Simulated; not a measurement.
# Charge state −2 of V_Al in AlH3 (Fd-3m)

One charge state (−2) of a vacancy in AlH3 (Fd-3m), run in a cell of 64 host atoms with 1 Al taken out.

Program: an electronic-structure code. Level of theory: plane-wave PAW DFT, PBEsol; relaxation and single points of a defect supercell at fixed charge in a uniform background. Results are calculated unless marked as measured.

## Step 1: The starting structure

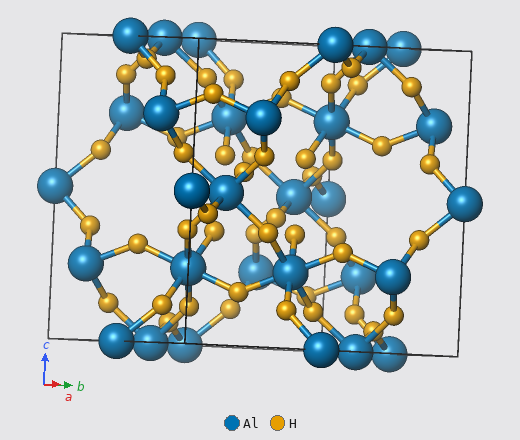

The starting structure, seen slightly off an axis (aluminium blue, hydrogen orange). Some periodic images of atoms are drawn too.

The cell holds 63 atoms: 15 Al and 48 H. Its edges and angles: a = 9.021 Å, b = 9.021 Å, c = 9.021 Å, α = 90.0°, β = 90.0°, γ = 90.0°. It derives from AlH3 (space group Fd-3m). Nearest the centre at fractional (0.625, 0.375, 0.375): H19 at 1.72 Å, H42 at 1.72 Å, H50 at 1.72 Å, H26 at 1.72 Å, H39 at 1.72 Å, H62 at 1.72 Å, Al6 at 3.19 Å, Al8 at 3.19 Å. The cell carries charge −2.

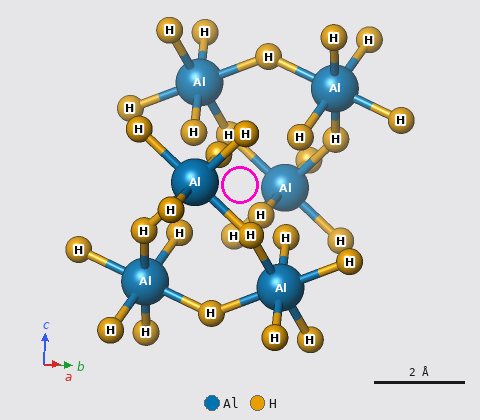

The atoms within 5 Å of the centre. A ring marks the centre wherever it is empty.

The host's dielectric constants go in as inputs: 3.61 for the electrons alone, 7.73 with the ions, from a response run on this crystal (DFPT, PBEsol) at that run's own cell.

The cell's shortest repeat is 9.0 Å.

The total moment is held at 1 μB.

## Step 2: Relaxing the atoms, PBEsol

Each atom starts 0.05 Å or so off its site in a random direction: a symmetric start keeps its symmetry, and would miss off-centre moves and Jahn–Teller distortions. Forces are taken at one point at (¼, ¼, ¼). The cell holds 2 electrons more than the neutral one, with a uniform background that keeps it neutral on the whole. The electron count is odd, so at least one spin is unpaired; this run locks the moment at 1 μB.

A first try with fixed occupations did not converge (60 cycles in all, 26 s). This run has a Fermi–Dirac width of 0.01 eV.

File qm2_M1.relax_smeared/input.yaml:

```yaml
crystal:
  lattice:
    - [9.02102757, 0.0, 0.0]
    - [0.0, 9.02102757, 0.0]
    - [0.0, 0.0, 9.02102757]
  atoms:
    - { symbol: Al, position: [0.125, 0.375, 0.875] }
    - { symbol: Al, position: [0.125, 0.875, 0.375] }
    - { symbol: Al, position: [0.625, 0.875, 0.875] }
    - { symbol: Al, position: [0.375, 0.125, 0.875] }
    - { symbol: Al, position: [0.375, 0.625, 0.375] }
    - { symbol: Al, position: [0.875, 0.125, 0.375] }
    - { symbol: Al, position: [0.875, 0.625, 0.875] }
    - { symbol: Al, position: [0.375, 0.375, 0.625] }
    - { symbol: Al, position: [0.375, 0.875, 0.125] }
    - { symbol: Al, position: [0.875, 0.375, 0.125] }
    - { symbol: Al, position: [0.875, 0.875, 0.625] }
    - { symbol: Al, position: [0.125, 0.125, 0.625] }
    - { symbol: Al, position: [0.125, 0.625, 0.125] }
    - { symbol: Al, position: [0.625, 0.125, 0.125] }
    - { symbol: Al, position: [0.625, 0.625, 0.625] }
    - { symbol: H, position: [0.0, 0.0, 0.30329928] }
    - { symbol: H, position: [0.0, 0.5, 0.80329928] }
    - { symbol: H, position: [0.5, 0.0, 0.80329928] }
    - { symbol: H, position: [0.5, 0.5, 0.30329928] }
    - { symbol: H, position: [0.0, 0.0, 0.69670072] }
    - { symbol: H, position: [0.0, 0.5, 0.19670072] }
    - { symbol: H, position: [0.5, 0.0, 0.19670072] }
    - { symbol: H, position: [0.5, 0.5, 0.69670072] }
    - { symbol: H, position: [0.0, 0.30329928, 0.0] }
    - { symbol: H, position: [0.0, 0.80329928, 0.5] }
    - { symbol: H, position: [0.5, 0.30329928, 0.5] }
    - { symbol: H, position: [0.5, 0.80329928, 0.0] }
    - { symbol: H, position: [0.0, 0.19670072, 0.5] }
    - { symbol: H, position: [0.0, 0.69670072, 0.0] }
    - { symbol: H, position: [0.5, 0.19670072, 0.0] }
    - { symbol: H, position: [0.5, 0.69670072, 0.5] }
    - { symbol: H, position: [0.30329928, 0.0, 0.0] }
    - { symbol: H, position: [0.30329928, 0.5, 0.5] }
    - { symbol: H, position: [0.80329928, 0.0, 0.5] }
    - { symbol: H, position: [0.80329928, 0.5, 0.0] }
    - { symbol: H, position: [0.19670072, 0.0, 0.5] }
    - { symbol: H, position: [0.19670072, 0.5, 0.0] }
    - { symbol: H, position: [0.69670072, 0.0, 0.0] }
    - { symbol: H, position: [0.69670072, 0.5, 0.5] }
    - { symbol: H, position: [0.25, 0.25, 0.94670072] }
    - { symbol: H, position: [0.25, 0.75, 0.44670072] }
    - { symbol: H, position: [0.75, 0.25, 0.44670072] }
    - { symbol: H, position: [0.75, 0.75, 0.94670072] }
    - { symbol: H, position: [0.25, 0.25, 0.55329928] }
    - { symbol: H, position: [0.25, 0.75, 0.05329928] }
    - { symbol: H, position: [0.75, 0.25, 0.05329928] }
    - { symbol: H, position: [0.75, 0.75, 0.55329928] }
    - { symbol: H, position: [0.25, 0.44670072, 0.75] }
    - { symbol: H, position: [0.25, 0.94670072, 0.25] }
    - { symbol: H, position: [0.75, 0.44670072, 0.25] }
    - { symbol: H, position: [0.75, 0.94670072, 0.75] }
    - { symbol: H, position: [0.25, 0.05329928, 0.75] }
    - { symbol: H, position: [0.25, 0.55329928, 0.25] }
    - { symbol: H, position: [0.75, 0.05329928, 0.25] }
    - { symbol: H, position: [0.75, 0.55329928, 0.75] }
    - { symbol: H, position: [0.44670072, 0.25, 0.75] }
    - { symbol: H, position: [0.44670072, 0.75, 0.25] }
    - { symbol: H, position: [0.94670072, 0.25, 0.25] }
    - { symbol: H, position: [0.94670072, 0.75, 0.75] }
    - { symbol: H, position: [0.05329928, 0.25, 0.75] }
    - { symbol: H, position: [0.05329928, 0.75, 0.25] }
    - { symbol: H, position: [0.55329928, 0.25, 0.25] }
    - { symbol: H, position: [0.55329928, 0.75, 0.75] }
  host:
    repeats: [1, 1, 1]
    atoms:
      - { symbol: Al, position: [0.125, 0.375, 0.875] }
      - { symbol: Al, position: [0.125, 0.875, 0.375] }
      # ... 62 more atoms of the perfect host
total_charge: -2
basis:
  ecutwfc: 420
  xc_grid: 2
hamiltonian:
  xc: pbesol
kpoints:
  mp_grid: { grid: [1, 1, 1], shift: [0.25, 0.25, 0.25] }
magnetization:
  spin_polarized: true
  initial_magnetization: 1
  spin_locking: { lock_magnetization: hard }
scf:
  occupations: { method: fermi_dirac, width: 0.01 }
  max_iter: 60
output:
  forces: true
  charged_corrections:
    epsilon: 3.61
    static_epsilon: 7.73
    defect_position: [0.625, 0.375, 0.375]
relax:
  f_tol: 0.02
  max_steps: 80
  random_displacement: { amplitude: 0.05, seed: 274 }
checkpoint:
  write: "../qm2_M1.relax_smeared.run"
  compress: false
  write_wavefunctions: true
  write_every: 100000
```

Command:

```
$ dft run input.yaml --threads 4 --pin off --max-ram 7536MiB --backend cpu --events-out ev --progress --plain --runs-dir out
```

Numbers of over 12 decimals in the logs are rounded to 6 here.

Log:

```text
[... repeated set-up lines and file paths are left out, and long positions are rounded to six places ...]
Engine: dft, aarch64-unknown-linux-gnu
Pseudopotentials: kind: paw
Pseudopotential: Al, paw, valence charge 3, recommended cutoff 420 eV (normal), Al.paw
Pseudopotential: H, paw, valence charge 1, recommended cutoff 420 eV (normal), H.paw
Functional definition: PBEsol
  exchange = pbesol_x
  correlation = pbesol_c
Crystal: 63 atoms, lattice volume = 734.122 Å³
Basis set: ecut = 420 eV, 14363 PW (Γ), exchange–correlation on 128×128×128 points (8 copies of the dense FFT grid, shifted against one another)
Bands: 111, of which v1, the nominal top of the filled ones, is band 48 counted from 1 (47 counted from 0)
Symmetry: 1 space group operations
k-points: 1
Non-local potential: Al, projectors of the file, l = 0: 2, l = 1: 2, l = 2: 1
Non-local potential: H, projectors of the file, l = 0: 2, l = 1: 1
PAW form: soft (Blöchl's): semilocal exchange-correlation on the pseudo side does not see the compensation charge
PAW frozen core: Al, regenerated for the run's functional, and the local potential with it (the file was generated under x = pbe(κ = 0.804, μ = 0.219515), c = pbe(β = 0.066725))
PAW one-centre angular grid: Al, 110 points (default); XC on 64 Gauss nodes
PAW one-centre angular grid: H, 110 points (default); XC on 64 Gauss nodes
Initial density: superposition of atomic densities (chi_scale 0.1, normalization cell, long waves kept (reshape's long-wave potential 0.05 eV rms))
Starting moments: Σ|m| = 1 μB on 63 of 63 sites
Initial wavefunctions: pseudopotential atomic-orbital guess
Functional: x = pbesol(κ = 0.804, μ = 0.123457), c = pbesol(β = 0.046)
SCF iter   1: F=—  HF=-8621.559084 eV  |F-HF|=—  |Δ(HF+E_count)|=         —  Δρ=3.56e-2 (↑3.56e-2 ↓3.50e-2)  dr2=3.17e1  dr2_m=7.02e-2  M=1.000 μB ∫|m|=1.017 μB  β_m=0.30  ethr=3.10e-3  ⟨swp⟩=6.0  Hψ=1091  notcnv=0  defer=66
preconditioner: auto → Resta (q_TF=auto, 1.940 Å⁻¹)  ε∞=2.5  [insulator: Δε(μ)=0.082 eV  Ē_g=11.037 eV  σ=0.010 eV  W_gap=0.97  n_scr=80 (ndim 8)  ℏωp=13.4 eV  f_vac=0.010  D(μ)=3.23/eV (n_scr^D=6)  ε∞_Penn≈2.5]
spin=Collinear: Resta preconditioning applied to the charge; magnetization (m = ρ↑ − ρ↓) channel mixes plain (no charge-response kernel on spin).
SCF iter   2: F=—  HF=-8615.798186 eV  |F-HF|=—  |Δ(HF+E_count)|=    5.76e0  Δρ=2.39e-2 (↑2.39e-2 ↓2.35e-2)  dr2=1.49e1  dr2_m=3.77e-2  M=1.000 μB ∫|m|=1.011 μB  β_m=0.61  ethr=3.10e-3  ⟨swp⟩=3.0  Hψ=366  notcnv=0  defer=104
SCF iter   3: F=—  HF=-8611.320666 eV  |F-HF|=—  |Δ(HF+E_count)|=    4.48e0  Δρ=1.23e-2 (↑3.47e-3 ↓1.23e-2)  dr2=3.38e0  dr2_m=1.68e-1  M=1.000 μB ∫|m|=1.072 μB  β_m=0.50  ethr=3.10e-3  ⟨swp⟩=3.0  Hψ=222  notcnv=0  defer=104
SCF iter   4: F=—  HF=-8610.726752 eV  |F-HF|=—  |Δ(HF+E_count)|=   5.94e-1  Δρ=6.73e-3 (↑1.82e-3 ↓6.73e-3)  dr2=8.27e-1  dr2_m=6.17e-2  M=1.000 μB ∫|m|=1.060 μB  β_m=0.72  ethr=3.10e-3  ⟨swp⟩=1.0  Hψ=256  notcnv=0  defer=112
SCF iter   5: F=—  HF=-8610.685259 eV  |F-HF|=—  |Δ(HF+E_count)|=   4.15e-2  Δρ=3.98e-3 (↑1.02e-3 ↓3.98e-3)  dr2=3.36e-1  dr2_m=2.10e-2  M=1.000 μB ∫|m|=1.037 μB  β_m=0.63  ethr=8.70e-4  ⟨swp⟩=2.0  Hψ=137  notcnv=0  defer=114
SCF iter   6: F=—  HF=-8610.740214 eV  |F-HF|=—  |Δ(HF+E_count)|=   5.50e-2  Δρ=5.07e-3 (↑6.64e-4 ↓5.07e-3)  dr2=4.63e-1  dr2_m=3.56e-2  M=1.000 μB ∫|m|=1.044 μB  β_m=0.57  ethr=3.53e-4  ⟨swp⟩=2.0  Hψ=271  notcnv=0  defer=112
SCF iter   7: F=—  HF=-8610.695718 eV  |F-HF|=—  |Δ(HF+E_count)|=   4.45e-2  Δρ=5.21e-4 (↑3.08e-4 ↓5.21e-4)  dr2=9.71e-3  dr2_m=3.00e-4  M=1.000 μB ∫|m|=1.025 μB  β_m=0.62  ethr=3.53e-4  ⟨swp⟩=1.5  Hψ=115  notcnv=0  defer=112
SCF iter   8: F=—  HF=-8610.708402 eV  |F-HF|=—  |Δ(HF+E_count)|=   1.27e-2  Δρ=1.68e-3 (↑1.34e-4 ↓1.68e-3)  dr2=5.07e-2  dr2_m=4.65e-3  M=1.000 μB ∫|m|=1.031 μB  β_m=0.62  ethr=1.02e-5  ⟨swp⟩=3.5  Hψ=267  notcnv=0  defer=112
SCF iter   9: F=—  HF=-8610.707809 eV  |F-HF|=—  |Δ(HF+E_count)|=   5.93e-4  Δρ=6.20e-4 (↑8.29e-5 ↓6.20e-4)  dr2=6.51e-3  dr2_m=5.78e-4  M=1.000 μB ∫|m|=1.026 μB  β_m=0.65  ethr=1.02e-5  ⟨swp⟩=2.0  Hψ=199  notcnv=0  defer=112
SCF iter  10: F=—  HF=-8610.708149 eV  |F-HF|=—  |Δ(HF+E_count)|=   3.40e-4  Δρ=6.64e-4 (↑3.42e-5 ↓6.64e-4)  dr2=7.16e-3  dr2_m=7.24e-4  M=1.000 μB ∫|m|=1.027 μB  β_m=0.53  ethr=6.85e-6  ⟨swp⟩=2.0  Hψ=126  notcnv=0  defer=112
SCF iter  11: F=—  HF=-8610.708016 eV  |F-HF|=—  |Δ(HF+E_count)|=   1.33e-4  Δρ=2.76e-4 (↑2.05e-5 ↓2.76e-4)  dr2=1.28e-3  dr2_m=1.25e-4  M=1.000 μB ∫|m|=1.027 μB  β_m=0.58  ethr=6.85e-6  ⟨swp⟩=2.0  Hψ=190  notcnv=0  defer=112
SCF iter  12: F=—  HF=-8610.708014 eV  |F-HF|=—  |Δ(HF+E_count)|=   1.63e-6  Δρ=1.08e-4 (↑1.12e-5 ↓1.08e-4)  dr2=1.91e-4  dr2_m=1.87e-5  M=1.000 μB ∫|m|=1.027 μB  β_m=0.56  ethr=1.34e-6  ⟨swp⟩=2.0  Hψ=112  notcnv=0  defer=112
SCF iter  13: F=—  HF=-8610.708023 eV  |F-HF|=—  |Δ(HF+E_count)|=   8.36e-6  Δρ=1.29e-5 (↑4.86e-6 ↓1.29e-5)  dr2=2.49e-6  dr2_m=3.64e-7  M=1.000 μB ∫|m|=1.027 μB  β_m=0.63  ethr=1.05e-8  ⟨swp⟩=2.5  Hψ=441  notcnv=0
SCF iter  14: F=—  HF=-8610.708026 eV  |F-HF|=—  |Δ(HF+E_count)|=   2.80e-6  Δρ=1.26e-5 (↑1.39e-6 ↓1.26e-5)  dr2=2.52e-6  dr2_m=2.86e-7  M=1.000 μB ∫|m|=1.027 μB  β_m=0.77  ethr=2.62e-9  ⟨swp⟩=3.0  Hψ=421  notcnv=0
SCF iter  15: F=—  HF=-8610.708026 eV  |F-HF|=—  |Δ(HF+E_count)|=   1.04e-7  Δρ=4.81e-6 (↑6.10e-7 ↓4.81e-6)  dr2=3.95e-7  dr2_m=3.85e-8  M=1.000 μB ∫|m|=1.027 μB  β_m=0.56  ethr=2.62e-9  ⟨swp⟩=2.0  Hψ=326  notcnv=0
SCF iter  16: F=-8610.708026 eV  HF=-8610.708026 eV  |F-HF|=5.01e-9  |Δ(HF+E_count)|=   9.35e-9  Δρ=9.46e-7 (↑3.69e-7 ↓9.46e-7)  dr2=1.43e-8  dr2_m=2.15e-9  M=1.000 μB ∫|m|=1.027 μB  ethr=4.15e-10  ⟨swp⟩=2.0  Hψ=290  notcnv=0
SCF 1 converged in 16 iterations: F = -8610.708026 eV  dr2 = 1.43e-8
  greatest PAW one-centre occupation: 0.418 electrons in one spin orbital (limit 2), on the Al atom at site 14 (counted from 0), in its partial waves of l = 0
relax step   1: F+E_penalty+E_count = -8610.70802570 eV  Δ(F+E_penalty+E_count) = +0.000e0 eV  max|allowed force component| = 1.584e0 eV/Å  Δτ_max = 0.0000 Å  (16 SCF iters, dr2 threshold 1.00e-5 eV, accepted)
[... the SCF cycles and remarks between the steps are left out from here to the last step ...]
relax step   2: F+E_penalty+E_count = -8611.82177444 eV  Δ(F+E_penalty+E_count) = -1.114e0 eV  max|allowed force component| = 3.950e-1 eV/Å  Δτ_max = 0.1942 Å  (10 SCF iters, dr2 threshold 1.00e-4 eV, accepted)
[...]
relax step  10: F+E_penalty+E_count = -8612.26431493 eV  Δ(F+E_penalty+E_count) = +1.081e-1 eV  max|allowed force component| = 2.455e0 eV/Å  Δτ_max = 0.1924 Å  (5 SCF iters, dr2 threshold 1.00e-4 eV, rejected (line search))
relax step  11: F+E_penalty+E_count = -8612.45163962 eV  Δ(F+E_penalty+E_count) = -7.921e-2 eV  max|allowed force component| = 2.038e-1 eV/Å  Δτ_max = 0.0954 Å  (7 SCF iters, accepted)
relax step  12: F+E_penalty+E_count = -8612.46694144 eV  Δ(F+E_penalty+E_count) = -1.530e-2 eV  max|allowed force component| = 1.203e-1 eV/Å  Δτ_max = 0.0897 Å  (5 SCF iters, dr2 threshold 6.43e-6 eV, accepted)
relax step  13: F+E_penalty+E_count = -8612.47060480 eV  Δ(F+E_penalty+E_count) = -3.663e-3 eV  max|allowed force component| = 7.567e-2 eV/Å  Δτ_max = 0.0301 Å  (5 SCF iters, dr2 threshold 2.24e-6 eV, accepted)
relax step  14: F+E_penalty+E_count = -8612.46789746 eV  Δ(F+E_penalty+E_count) = +2.707e-3 eV  max|allowed force component| = 9.002e-2 eV/Å  Δτ_max = 0.0647 Å  (6 SCF iters, dr2 threshold 1.99e-6 eV, rejected (line search))
SCF iter   1: F=—  HF=-8612.475067 eV  |F-HF|=—  |Δ(HF+E_count)|=         —  Δρ=6.80e-4 (↑6.67e-4 ↓6.80e-4)  dr2=1.02e-2  dr2_m=6.56e-5  M=1.000 μB ∫|m|=1.056 μB  β_m=0.30  ethr=1.04e-4  ⟨swp⟩=5.0  Hψ=630  notcnv=0  defer=82
SCF iter   2: F=—  HF=-8612.473635 eV  |F-HF|=—  |Δ(HF+E_count)|=   1.43e-3  Δρ=4.74e-4 (↑4.66e-4 ↓4.74e-4)  dr2=4.80e-3  dr2_m=3.48e-5  M=1.000 μB ∫|m|=1.056 μB  β_m=0.63  ethr=1.07e-5  ⟨swp⟩=1.0  Hψ=256  notcnv=0  defer=114
SCF iter   3: F=—  HF=-8612.472443 eV  |F-HF|=—  |Δ(HF+E_count)|=   1.19e-3  Δρ=2.34e-5 (↑2.34e-5 ↓2.27e-5)  dr2=1.41e-5  dr2_m=4.63e-7  M=1.000 μB ∫|m|=1.056 μB  β_m=0.70  ethr=5.06e-6  ⟨swp⟩=2.0  Hψ=174  notcnv=0  defer=114
SCF iter   4: F=—  HF=-8612.472633 eV  |F-HF|=—  |Δ(HF+E_count)|=   1.90e-4  Δρ=6.65e-6 (↑6.65e-6 ↓6.13e-6)  dr2=1.27e-6  dr2_m=5.58e-8  M=1.000 μB ∫|m|=1.056 μB  β_m=0.83  ethr=1.49e-8  ⟨swp⟩=2.0  Hψ=203  notcnv=0  defer=114
iter 5 did not close the SCF: its close was put off for a magnetic moment that had not settled (scf_convergence_deferred on its scf_iter line)
SCF iter   5: F=-8612.472634 eV  HF=-8612.472634 eV  |F-HF|=7.59e-8  |Δ(HF+E_count)|=   9.54e-7  Δρ=1.55e-6 (↑1.55e-6 ↓1.37e-6)  dr2=9.58e-8  dr2_m=1.89e-9  M=1.000 μB ∫|m|=1.056 μB  β_m=0.84  ethr=1.05e-10  ⟨swp⟩=3.0  Hψ=575  notcnv=0
SCF iter   6: F=-8612.472634 eV  HF=-8612.472634 eV  |F-HF|=1.51e-8  |Δ(HF+E_count)|=   9.12e-8  Δρ=3.98e-7 (↑3.98e-7 ↓3.80e-7)  dr2=8.61e-9  dr2_m=5.13e-11  M=1.000 μB ∫|m|=1.056 μB  ethr=1.01e-10  ⟨swp⟩=2.0  Hψ=489  notcnv=0
SCF 15 converged in 6 iterations: F = -8612.472634 eV  dr2 = 8.61e-9
relax step  15: F+E_penalty+E_count = -8612.47263422 eV  Δ(F+E_penalty+E_count) = -2.029e-3 eV  max|allowed force component| = 1.389e-2 eV/Å  Δτ_max = 0.0237 Å  (6 SCF iters, accepted)
NSCF: frozen V_eff on 1 k-points
the band table was solved once a step of the walk had ended and its energy, with any forces and stress, was formed, with the checks that follow a solve (1473 applications of the Hamiltonian). They found nothing against the state; [...]
SCF converged after 6 iterations
Stability checked in part: among states of this total moment the steps that led to this state did not find it unstable. No probe was made; neither looks for a lower state of another moment (fixed_total_moment; see scf.lower_state_search)
Magnetization: 1.0000 μB (48.0000 up, 47.0000 down)
Absolute magnetization: 1.0608 μB (∫|ρ↑−ρ↓|, with the PAW one-centre terms)
Spin contamination: 0.0024 ħ² per cell (⟨S²⟩ above its minimum at these occupations)
Per-site moments (μB) at R_I (Å): [(0.000515015, 0.696741), (0.000187308, 0.703142), (0.000858091, 0.697653), [... 60 left out ...]
Free energy (F): -8612.472634 eV
Harris-Foulkes:  -8612.472634 eV  (|F-HF|=1.51e-8)
Internal energy: -8612.472634 eV  (E = F + TS)
E sigma→0 (E₀):  -8612.472634 eV
Fermi energy:    1.661549 (↑ 2.124433, ↓ 0.904668) eV
--- Per-component energies (eV) ---
  E_band       = -386.612990
  E_kinetic    = 1032.285179
  E_local      = -1595.182798  (includes V_loc(G=0)·N_el)
  E_nonlocal   = 221.095612
  E_hartree    = 524.062778
  E_xc         = -1028.841376
  E_vxc        = -1007.535104  (∫ρ·V_xc dr)
  E_paw        = -6845.717564  (= ΣΔE_a)
  E_vpaw       = -85.341668  (= ΣTr[D̂ρ^β])
  E_aug_tail   = -0.059915  (compensation charges beyond the density's cutoff)
  E_ewald      = -920.401636
  E_core_change = 0.287085  (= ΣΔE_core)
  E_smearing   = -0.000000  (= −TS)
  E_closure    = -0.000000  (closes the sum)
  E_deformation_potential = -14.228857  (in the stress; not in F)
  Σ components = -8612.472634   (vs F -8612.472634, Δ=0.00e0)
--- Forces (eV/Å), atoms counted from 1 ---
  atom   1  Al    -0.00188312    -0.00191673     0.00084539
  atom   2  Al    -0.00628795     0.00509661    -0.00446279
  [... 3 atoms left out ...]
  atom   6  Al    -0.00365541     0.00533667     0.00173578
  [... 1 atom left out ...]
  atom   8  Al    -0.00306663    -0.00108208    -0.00580444
  [... 5 atoms left out ...]
  atom  14  Al     0.00671356    -0.00356397    -0.00384370
  atom  15  Al     0.00399685    -0.00320120    -0.00842091
  [... 3 atoms left out ...]
  atom  19  H      0.00480663    -0.00284125     0.00817523
  [... 6 atoms left out ...]
  atom  26  H     -0.00247122     0.00920604     0.00766054
  [... 12 atoms left out ...]
  atom  39  H     -0.01364173     0.01100584     0.00981972
  [... 2 atoms left out ...]
  atom  42  H      0.00591014    -0.00459277    -0.00424730
  [... 7 atoms left out ...]
  atom  50  H     -0.00194005     0.00455153     0.00374138
  [... 11 atoms left out ...]
  atom  62  H     -0.00479211     0.00700683     0.00703391
  [... 1 atom left out ...]
  max |Σ_I F_I| component: 4.23e-5 eV/Å
--- Charged-cell corrections in eV (Makov–Payne, q = -2.000 e, ε = 7.730) ---
  F (periodic)     = -8612.472634  (uncorrected; the corrections below are reported, never added to it)
  E_corr1          = +1.171794  (monopole, q²α_M/2εL)
  F Makov-Payne    = -8611.300841  (F + E_corr1; no measured alignment; for a localised charge, not one spread in a band: unchecked)
  no potential alignment in this run, which stands beside a crystal: run the host's input off dft write-host-input, and read the two finished runs by dft place-levels (neither reads a slab, a wire or a sheet, whose cell leaves a vacuum)
--- Band table (eV) ---
  k-point 0 ↑: bands = ["-9.1857", "-8.7587", "-8.6527", "-8.3627", [... 103 left out ...] "9.3282", "9.4253", "9.5317", "9.6476"]
  k-point 0 ↓: bands = ["-9.1476", "-8.6989", "-8.6054", "-8.3134", [... 103 left out ...] "9.3862", "9.4782", "9.5925", "9.6987"]
--- Relaxed structure (15 steps of the walk, 13 accepted, 0 SCFs on fresh bases) ---
  F+E_penalty+E_count = -8612.47263422 eV   max|allowed force component| = 1.389e-2 eV/Å
  atoms:
    - { symbol: Al, position: [0.114373, 0.366747, 0.876861] }
    - { symbol: Al, position: [0.127085, 0.871438, 0.369620] }
    [... 3 atoms left out ...]
    - { symbol: Al, position: [0.868670, 0.132754, 0.381501] }
    [... 1 atom left out ...]
    - { symbol: Al, position: [0.370454, 0.384354, 0.629908] }
    [... 5 atoms left out ...]
    - { symbol: Al, position: [0.619558, 0.140114, 0.143951] }
    - { symbol: Al, position: [0.612678, 0.630195, 0.626010] }
    [... 3 atoms left out ...]
    - { symbol: H, position: [0.512178, 0.506887, 0.302377] }
    [... 6 atoms left out ...]
    - { symbol: H, position: [0.541992, 0.351618, 0.518423] }
    [... 12 atoms left out ...]
    - { symbol: H, position: [0.600414, 0.432806, 0.520293] }
    [... 2 atoms left out ...]
    - { symbol: H, position: [0.760291, 0.245337, 0.466374] }
    [... 7 atoms left out ...]
    - { symbol: H, position: [0.758128, 0.457245, 0.265258] }
    [... 11 atoms left out ...]
    - { symbol: H, position: [0.543464, 0.249586, 0.262836] }
    [... 1 atom left out ...]
```

Wall time 89 s (4 threads of Arm Neoverse V1, shared host); peak memory 1.1 GiB; 5.8 min of CPU time.

[end of part 1 of 2]

[Logs are printed without paths, hosts, clocks, repeated set-up lines and the standing remarks that a program may print on its own settings, such as how far it seeks lower states.]

[Hosts, paths, dates, database ids (printed as entryN), source tags and the programs' standing remarks are cut or masked in the printed files.]

[A defect's name tells the site on which it was built; relaxed atoms can leave that site.]

[For some hosts the program warned that the k-mesh of the response run may be too coarse for force constants and the static dielectric constant; such warnings are not shown here.]
